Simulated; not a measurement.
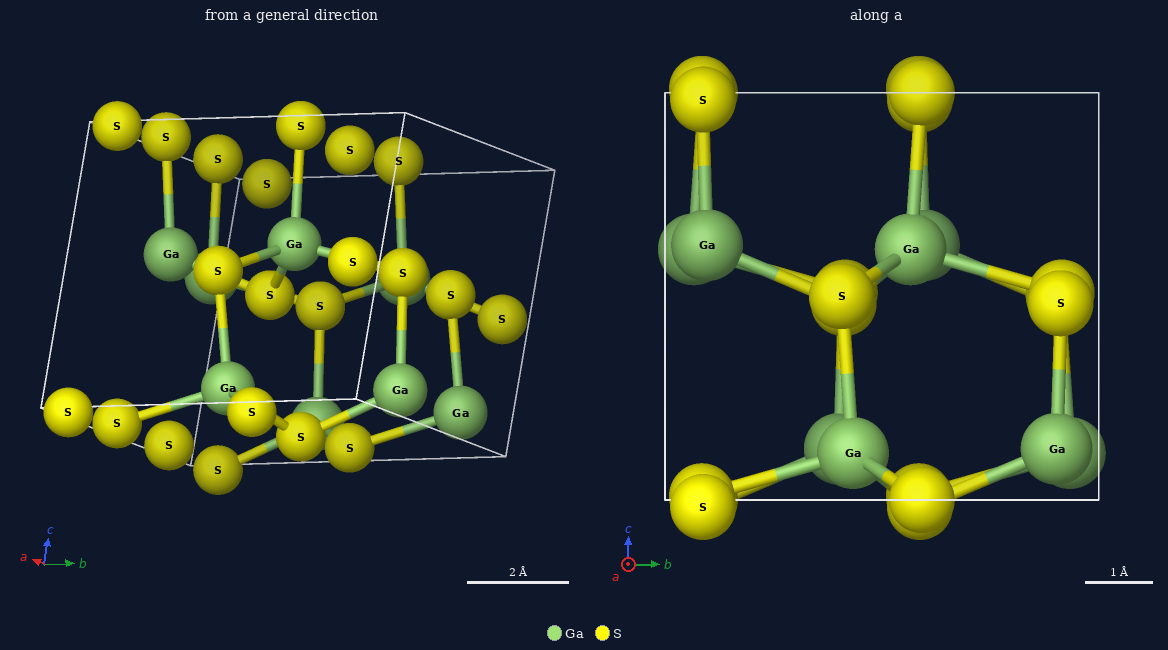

This ball-and-stick model is shown from a general direction and along the a axis. The edges of the conventional unit cell are marked.

Size of the cell: a = 11.253 Å, b = 6.479 Å, c = 7.113 Å, α = 90.00°, β = 121.17°, γ = 90.00°.

Pairs joined by sticks: Ga–S up to 2.94 Å (cut-off distances).

The composition is Ga$_{2}$S$_{3}$.

Question: Which of the Bravais lattices applies?

Answer: Base-centred monoclinic.

Question: Which of the 230 space groups is it?

Answer: Cc (No. 9), with Ga on 4a, Ga on 4a, S on 4a, S on 4a and S on 4a.

Question: What does the coordination shell of Ga look like?

Answer: Four S in a distorted tetrahedral arrangement at about 2.2 to 2.4 Å.

The structure was taken from a structure as deposited in the Crystallography Open Database. The cell was then strained or its atoms displaced on purpose. The atoms were relaxed in a fixed cell with the program, DFT, PBE, plane-wave PAW, scalar-relativistic, frozen cores.

The run behind this (10 atoms in its input) needed 61 s of wall time on 4 threads of Intel Xeon 6975P-C (Granite Rapids), with a peak memory of 1.6 GiB. The host was shared with other jobs. The program was a development build.
